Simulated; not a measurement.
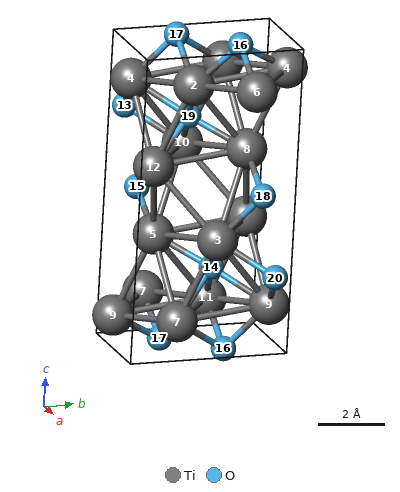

**Figure 1.** The input geometry (ball-and-stick view of the cell of the calculation, seen slightly off an axis; atoms are numbered from 1 in the order of the input). An atom can appear more than once, as a periodic image.

Run report: Ti3O2, single-point calculation

Ti3O2 (R-3c, 20 atoms in the cell), computed with DFT r2SCAN, scalar-relativistic, plane waves, PAW, no spin polarisation.

The structure derives from a Materials Project entry. It belongs to a series of runs on one base structure; here: the relaxed cell repeated 2 times. Figures and captions count atoms from 1; the log counts them from 0 in places.

The input
```yaml
crystal:
  lattice:
    - [-5.093432357, 0.0, 0.0]
    - [-2.5467161785, -4.4110418136, 0.0]
    - [-2.5467161785, -1.4703472712, 9.8840691758]
  atoms:
    - { symbol: Ti, position: [0.205619366, 0.875, 0.375] }
    - { symbol: Ti, position: [0.705619366, 0.375, 0.875] }
    - { symbol: Ti, position: [0.875, 0.544380634, 0.375] }
    - { symbol: Ti, position: [0.375, 0.044380634, 0.875] }
    - { symbol: Ti, position: [0.544380634, 0.205619366, 0.375] }
    - { symbol: Ti, position: [0.044380634, 0.705619366, 0.875] }
    - { symbol: Ti, position: [0.955619366, 0.294380634, 0.125] }
    - { symbol: Ti, position: [0.455619366, 0.794380634, 0.625] }
    - { symbol: Ti, position: [0.625, 0.955619366, 0.125] }
    - { symbol: Ti, position: [0.125, 0.455619366, 0.625] }
    - { symbol: Ti, position: [0.294380634, 0.625, 0.125] }
    - { symbol: Ti, position: [0.794380634, 0.125, 0.625] }
    - { symbol: O, position: [0.0812574215, 0.0812574215, 0.7562277355] }
    - { symbol: O, position: [0.5812574215, 0.5812574215, 0.2562277355] }
    - { symbol: O, position: [0.1687425785, 0.1687425785, 0.4937722645] }
    - { symbol: O, position: [0.6687425785, 0.6687425785, 0.9937722645] }
    - { symbol: O, position: [0.3312574215, 0.3312574215, 0.0062277355] }
    - { symbol: O, position: [0.8312574215, 0.8312574215, 0.5062277355] }
    - { symbol: O, position: [0.4187425785, 0.4187425785, 0.7437722645] }
    - { symbol: O, position: [0.9187425785, 0.9187425785, 0.2437722645] }
basis:
  ecutwfc: 500
kpoints:
  mp_grid: { grid: [9, 9, 4] }
hamiltonian:
  xc: r2scan
scf:
  occupations: { method: gaussian, width: 0.15 }
output:
  forces: true
  stress: true
  eigenvalues: true
```

Launched with:
```bash
dft run input.yaml --threads 2 --pin off --max-ram 5120MiB --backend cpu --events-out ev --progress --plain --runs-dir out
```

Log
```
Warning: crystal.symmetry: narrowed to the stabiliser of the k-point mesh — unitary ops 24 → 8; excluded 16 operations that carry a point of the 9×9×4 mesh (shift [0, 0, 0]) off the mesh (the run samples exactly the mesh kpoints.mp_grid names, as under crystal.symmetry.detect: false, and its converged state has the mesh's symmetry, not the crystal's; ε∞, the Born charges and the force constants of a linear response (`dielectric:` by the response, `phonons.method: dfpt`) are averaged over those of the crystal's operations that the state keeps within a tolerance, where `mesh_tensors`, `unaveraged_element` or `gamma_mean_max_change_ev_ang2` stands beside them; a row that `dielectric.field_direction` solves alone is averaged likewise, with nothing beside; a Γ-centred mesh of equal divisions is mapped onto itself by every operation and keeps the whole group, as does a half-shifted one under kpoints.further_shifts: images)
Engine: dft, x86_64-unknown-linux-gnu
Pseudopotentials: kind: paw
Pseudopotential: Ti, paw, valence charge 12, recommended cutoff 500 eV (meta_gga), Ti.paw
Pseudopotential: O, paw, valence charge 6, recommended cutoff 500 eV (meta_gga), O.paw
Functional definition: r2SCAN
  parameter k0 = 0.174
  parameter k1 = 0.065
  parameter a1 = 4.9479
  exchange = r2scan_x(k0 = k0, k1 = k1, a1 = a1)
  correlation = r2scan_c
Crystal: 20 atoms, lattice volume = 222.069 Å³
Basis set: ecut = 500 eV, 5653 PW (Γ), exchange–correlation on 160×160×320 points (64 copies of the dense FFT grid, shifted against one another)
Bands: 116, of which v1, the nominal top of the filled ones, is band 96 counted from 1 (95 counted from 0)
Symmetry: 8 space group operations
k-points: 95 of 324
Non-local potential: Ti, projectors of the file, l = 0: 3, l = 1: 2, l = 2: 3, l = 3: 1
Non-local potential: O, projectors of the file, l = 0: 2, l = 1: 2, l = 2: 1
PAW form: soft (Blöchl's): semilocal exchange-correlation on the pseudo side does not see the compensation charge
PAW frozen core: Ti, regenerated for the run's functional (the file was generated under x = pbe(κ = 0.804, μ = 0.2195149727645171), c = pbe(β = 0.06672455060314922))
PAW frozen core: O, regenerated for the run's functional (the file was generated under x = pbe(κ = 0.804, μ = 0.2195149727645171), c = pbe(β = 0.06672455060314922))
PAW one-centre angular grid: Ti, 590 points (default); XC on 160 Gauss nodes
PAW one-centre angular grid: O, 302 points (default); XC on 160 Gauss nodes
Initial density: superposition of atomic densities (neutral atoms: chi_scale 0, normalization atom), corrected by the library's trained network
Initial wavefunctions: pseudopotential atomic-orbital guess
Functional: x = r2scan, c = r2scan; τ floored in thin density (d = 2e-4 eV/Å³)
SCF iter   1: F=—  HF=-34624.862225 eV  |F-HF|=—  |Δ(HF+E_count)|=         —  Δρ=2.30e-2  dr2=1.10e0  dr2_τ=9.35e-1  ethr=1.77e-3  ⟨swp⟩=6.1  Hψ=43911  notcnv=0
preconditioner: auto → Kerker (q_TF=auto, 2.663 Å⁻¹)  [metal: Δε(μ)=0.003 eV  Ē_g=9.819 eV  σ=0.150 eV  W_gap=0.01  n_scr=68 (ndim 8)  ℏωp=24.4 eV  f_vac=0.000  D(μ)=5.23/eV (n_scr^D=36)]
SCF iter   2: F=—  HF=-34625.690829 eV  |F-HF|=—  |Δ(HF+E_count)|=   8.29e-1  Δρ=8.31e-3  dr2=9.08e-2  dr2_τ=1.92e-2  ethr=5.72e-4  ⟨swp⟩=2.9  Hψ=22428  notcnv=0  defer=1063
SCF iter   3: F=—  HF=-34625.701613 eV  |F-HF|=—  |Δ(HF+E_count)|=   1.08e-2  Δρ=4.22e-3  dr2=1.44e-2  dr2_τ=2.12e-3  ethr=4.73e-5  ⟨swp⟩=2.0  Hψ=13763  notcnv=0  defer=1063
SCF iter   4: F=—  HF=-34625.710330 eV  |F-HF|=—  |Δ(HF+E_count)|=   8.72e-3  Δρ=1.03e-3  dr2=2.11e-3  dr2_τ=1.60e-4  ethr=7.51e-6  ⟨swp⟩=2.0  Hψ=14539  notcnv=0  defer=1063
SCF iter   5: F=—  HF=-34625.710359 eV  |F-HF|=—  |Δ(HF+E_count)|=   2.90e-5  Δρ=2.69e-4  dr2=1.14e-4  dr2_τ=1.11e-5  ethr=1.10e-6  ⟨swp⟩=2.0  Hψ=14523  notcnv=0  defer=1063
SCF iter   6: F=—  HF=-34625.710443 eV  |F-HF|=—  |Δ(HF+E_count)|=   8.40e-5  Δρ=1.40e-4  dr2=5.91e-5  dr2_τ=2.45e-6  ethr=5.95e-8  ⟨swp⟩=2.4  Hψ=17106  notcnv=0  defer=1063
SCF iter   7: F=—  HF=-34625.710535 eV  |F-HF|=—  |Δ(HF+E_count)|=   9.18e-5  Δρ=1.26e-4  dr2=5.62e-5  dr2_τ=2.38e-6  ethr=3.08e-8  ⟨swp⟩=2.0  Hψ=14295  notcnv=0  defer=1063
SCF iter   8: F=—  HF=-34625.710531 eV  |F-HF|=—  |Δ(HF+E_count)|=   4.34e-6  Δρ=2.82e-5  dr2=2.63e-6  dr2_τ=3.48e-8  ethr=2.93e-8  ⟨swp⟩=2.0  Hψ=11452  notcnv=0  defer=1063
SCF iter   9: F=—  HF=-34625.710530 eV  |F-HF|=—  |Δ(HF+E_count)|=   1.94e-7  Δρ=8.76e-6  dr2=2.58e-7  dr2_τ=6.20e-9  ethr=1.37e-9  ⟨swp⟩=2.0  Hψ=11915  notcnv=0  defer=1063
SCF iter  10: F=-34625.710530 eV  HF=-34625.710530 eV  |F-HF|=4.50e-9  |Δ(HF+E_count)|=   3.24e-8  Δρ=2.02e-6  dr2=8.20e-9  dr2_τ=9.14e-10  ethr=5.21e-11  ⟨swp⟩=13.5  Hψ=47160  notcnv=0
SCF 1 converged in 10 iterations: F = -34625.710530 eV  dr2 = 8.20e-9
  greatest PAW one-centre occupation: 1.003 electrons in one spin orbital (limit 2), on the Ti atom at site 7 (counted from 0), in its partial waves of l = 1
```

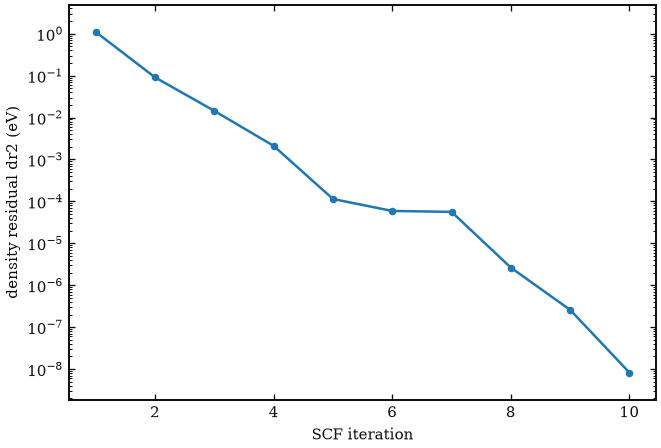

**Figure 2.** Convergence of the self-consistent field: density residual dr2 against the SCF iteration. The residual falls at every step.

```
SCF converged after 10 iterations
Free energy (F): -34625.710530 eV
Harris-Foulkes:  -34625.710530 eV  (|F-HF|=4.50e-9)
Internal energy: -34625.650241 eV  (E = F + TS)
E sigma→0 (E₀):  -34625.680386 eV
Entropy (-TS):   -0.060290 eV (-3.014 meV/atom)
Fermi energy:    16.083960 eV
--- Per-component energies (eV) ---
  E_band       = -1633.024461
  E_kinetic    = 4725.766699
  E_local      = -10934.298417  (includes V_loc(G=0)·N_el)
  E_nonlocal   = 468.986595
  E_hartree    = 4434.323687
  E_xc         = -1719.088553
  E_vxc        = -2460.982249  (∫ρ·V_xc dr)
  E_paw        = -13966.176141  (= ΣΔE_a)
  E_vpaw       = -2464.026711  (= ΣTr[D̂ρ^β])
  E_aug_tail   = 0.009133  (compensation charges beyond the density's cutoff)
  E_vtau       = 162.871191  (kinetic-family band-sum trace: ∫τ·v_τ [+ j·A + Jᵃ·Aᵃ] dr)
  E_ewald      = -17631.876232
  E_core_change = -3.297013  (= ΣΔE_core)
  E_smearing   = -0.060290  (= −TS)
  E_closure    = -0.000000  (closes the sum)
  Σ components = -34625.710530   (vs F -34625.710530, Δ=0.00e0)
--- Forces (eV/Å), atoms counted from 1 ---
  atom   1  Ti    -0.00003454    -0.00021273     0.00005797
  atom   2  Ti    -0.00003454    -0.00021273     0.00005797
  atom   3  Ti     0.00020150    -0.00007645    -0.00005797
  atom   4  Ti     0.00020150    -0.00007645    -0.00005797
  atom   5  Ti     0.00016603    -0.00028758     0.00000000
  atom   6  Ti     0.00016603    -0.00028758     0.00000000
  atom   7  Ti    -0.00016603     0.00028758    -0.00000000
  atom   8  Ti    -0.00016603     0.00028758    -0.00000000
  atom   9  Ti    -0.00020150     0.00007645     0.00005797
  atom  10  Ti    -0.00020150     0.00007645     0.00005797
  atom  11  Ti     0.00003454     0.00021273    -0.00005797
  atom  12  Ti     0.00003454     0.00021273    -0.00005797
  atom  13  O     -0.00023253    -0.00007216     0.00047807
  atom  14  O     -0.00023253    -0.00007216     0.00047807
  atom  15  O      0.00017876     0.00016530    -0.00047807
  atom  16  O      0.00017876     0.00016530    -0.00047807
  atom  17  O     -0.00017876    -0.00016530     0.00047807
  atom  18  O     -0.00017876    -0.00016530     0.00047807
  atom  19  O      0.00023253     0.00007216    -0.00047807
  atom  20  O      0.00023253     0.00007216    -0.00047807
  max |Σ_I F_I| component: 3.12e-17 eV/Å
--- Stress (GPa, compression-positive) ---
        0.019702       0.000377      -0.000573
        0.000377       0.019267      -0.000331
       -0.000574      -0.000331       0.013023
  P = ⅓ Tr σ = 0.0173 GPa (0.173 kbar)
--- Band table (eV; the first three rows and the last of 95) ---
  k-point 0: bands = ["-43.7132", "-43.6640", "-43.6640", "-43.6143", "-43.5746", "-43.5746", "-43.5729", "-43.5729", "-43.5729", "-43.5729", "-43.5711", "-43.5711", "-19.5339", "-19.2913", "-19.2913", "-19.2449", "-19.1919", "-19.1919", "-19.0914", "-19.0914", "-19.0687", "-19.0687", "-19.0687", "-19.0687", "-19.0255", "-18.9967", "-18.9924", "-18.9924", "-18.8714", "-18.8714", "-18.8640", "-18.8364", "-18.8364", "-18.8364", "-18.8364", "-18.7703", "-18.7703", "-18.7675", "-18.7675", "-18.6218", "-18.5489", "-18.5489", "-18.5489", "-18.5489", "-18.5422", "-18.5422", "-18.5391", "-18.5391", "-7.0294", "-6.4274", "-6.4274", "-6.1499", "-6.1262", "-6.1262", "-6.1121", "-5.7960", "6.8541", "7.3033", "7.3033", "7.7277", "7.7277", "7.8910", "7.8910", "7.8910", "7.8910", "8.0319", "8.4447", "8.4447", "8.7398", "8.7398", "8.8787", "8.8787", "8.8787", "8.8787", "8.9750", "8.9750", "9.1751", "9.1751", "9.2313", "9.6900", "12.2907", "13.8539", "13.8539", "14.8897", "14.8897", "14.8897", "14.8897", "15.0234", "15.0234", "15.0509", "15.5877", "15.5877", "15.7294", "15.7400", "15.7400", "15.7534", "15.9217", "15.9217", "16.5424", "16.5424", "16.9855", "16.9855", "16.9855", "16.9855", "17.1699", "17.1699", "17.8868", "17.8868", "17.9966", "17.9966", "17.9966", "17.9966", "18.2749", "18.2838", "18.3240", "18.3240"]
  k-point 1: bands = ["-43.7094", "-43.6828", "-43.6450", "-43.6181", "-43.5744", "-43.5744", "-43.5735", "-43.5735", "-43.5722", "-43.5722", "-43.5712", "-43.5712", "-19.5128", "-19.3745", "-19.2376", "-19.2133", "-19.1848", "-19.1848", "-19.1645", "-19.1227", "-19.1227", "-19.0713", "-19.0151", "-19.0073", "-19.0073", "-18.9796", "-18.9796", "-18.9721", "-18.8895", "-18.8895", "-18.8845", "-18.8845", "-18.8557", "-18.8035", "-18.7979", "-18.7979", "-18.7678", "-18.7678", "-18.7324", "-18.6402", "-18.5486", "-18.5486", "-18.5465", "-18.5465", "-18.5433", "-18.5433", "-18.5400", "-18.5400", "-6.9836", "-6.6579", "-6.2065", "-6.1485", "-6.1369", "-6.1150", "-6.1031", "-5.8431", "6.9195", "7.3432", "7.3432", "7.3939", "7.6485", "7.6485", "7.9993", "8.0528", "8.1630", "8.1630", "8.4748", "8.4749", "8.6563", "8.6563", "8.7223", "8.7223", "8.9835", "9.0232", "9.0232", "9.0679", "9.1700", "9.1700", "9.2135", "9.5344", "12.4843", "13.4237", "14.2195", "14.8446", "14.8446", "14.8950", "14.9749", "14.9749", "15.0209", "15.0209", "15.4340", "15.4340", "15.6871", "15.7361", "15.7802", "15.8161", "16.0961", "16.0961", "16.6627", "16.6627", "16.6698", "16.6698", "17.1718", "17.1718", "17.2540", "17.2540", "17.7988", "17.7988", "17.8143", "17.8143", "17.8713", "17.8713", "18.1095", "18.2481", "18.3660", "18.3661"]
  k-point 2: bands = ["-43.6988", "-43.6988", "-43.6289", "-43.6289", "-43.5741", "-43.5741", "-43.5741", "-43.5741", "-43.5716", "-43.5716", "-43.5716", "-43.5716", "-19.4547", "-19.4547", "-19.2129", "-19.2129", "-19.1622", "-19.1622", "-19.1622", "-19.1622", "-19.1395", "-19.1395", "-18.9709", "-18.9709", "-18.9596", "-18.9596", "-18.9596", "-18.9596", "-18.9201", "-18.9201", "-18.9201", "-18.9201", "-18.8335", "-18.8335", "-18.7753", "-18.7753", "-18.7753", "-18.7753", "-18.6850", "-18.6850", "-18.5460", "-18.5460", "-18.5460", "-18.5460", "-18.5429", "-18.5429", "-18.5429", "-18.5429", "-6.8532", "-6.8532", "-6.1442", "-6.1442", "-6.1262", "-6.1262", "-5.9737", "-5.9737", "7.1077", "7.1077", "7.4609", "7.4609", "7.4609", "7.4609", "8.0817", "8.0817", "8.4237", "8.4237", "8.4238", "8.4238", "8.5902", "8.5902", "8.5902", "8.5902", "9.1258", "9.1258", "9.1258", "9.1258", "9.1582", "9.1582", "9.2128", "9.2128", "12.9297", "12.9297", "14.5710", "14.5710", "14.8863", "14.8863", "14.8863", "14.8863", "15.2137", "15.2137", "15.2137", "15.2137", "15.6986", "15.6986", "15.8349", "15.8349", "16.3678", "16.3678", "16.3678", "16.3678", "16.9625", "16.9625", "16.9625", "16.9625", "17.4878", "17.4878", "17.4878", "17.4878", "17.8168", "17.8168", "17.8168", "17.8168", "18.0674", "18.0674", "18.4132", "18.4132"]
  k-point 94: bands = ["-43.6435", "-43.6435", "-43.6208", "-43.6208", "-43.6038", "-43.6038", "-43.5977", "-43.5977", "-43.5812", "-43.5812", "-43.5729", "-43.5729", "-19.3853", "-19.3853", "-19.2801", "-19.2801", "-19.2558", "-19.2558", "-19.1843", "-19.1843", "-19.0371", "-19.0371", "-18.9861", "-18.9861", "-18.9532", "-18.9532", "-18.9291", "-18.9291", "-18.8903", "-18.8903", "-18.8570", "-18.8570", "-18.8359", "-18.8359", "-18.7825", "-18.7825", "-18.6887", "-18.6887", "-18.6741", "-18.6741", "-18.6303", "-18.6303", "-18.6206", "-18.6206", "-18.5757", "-18.5757", "-18.5518", "-18.5518", "-6.4761", "-6.4761", "-6.3234", "-6.3234", "-6.1875", "-6.1875", "-6.0816", "-6.0816", "7.2586", "7.2586", "7.4053", "7.4053", "7.6975", "7.6975", "7.9137", "7.9137", "8.0405", "8.0405", "8.3402", "8.3402", "8.4179", "8.4179", "8.8315", "8.8315", "9.0378", "9.0378", "9.1626", "9.1626", "9.3150", "9.3150", "9.4492", "9.4492", "13.5734", "13.5734", "13.9420", "13.9420", "14.0610", "14.0610", "14.2735", "14.2735", "14.7386", "14.7386", "15.2278", "15.2278", "15.5828", "15.5828", "15.8266", "15.8266", "16.6905", "16.6905", "16.7971", "16.7971", "17.0909", "17.0909", "17.1611", "17.1611", "17.8202", "17.8202", "17.9420", "17.9420", "18.0725", "18.0725", "18.2068", "18.2068", "18.4197", "18.4197", "18.4490", "18.4490"]
```

Results in brief

- outcome: converged
- space group (tolerance 0.01 Å): R-3c (167)
- electrons treated: 192
- free energy: −34625.7105 eV
- Fermi energy: 16.084 eV
- gap on the k-point mesh: none (metallic)
- pressure: 0.02 GPa
- largest force (length of the vector): 0.001 eV/Å
- hardware: 2 threads of Intel Xeon @ 2.50GHz (Skylake/Cascade Lake), 32 GiB of memory available, shared host
- wall time: 2.3 min (CPU time 4.5 min)
- peak memory: 2.5 GiB

Notes

The program warns: the k-point mesh lowers the symmetry that the run can use.
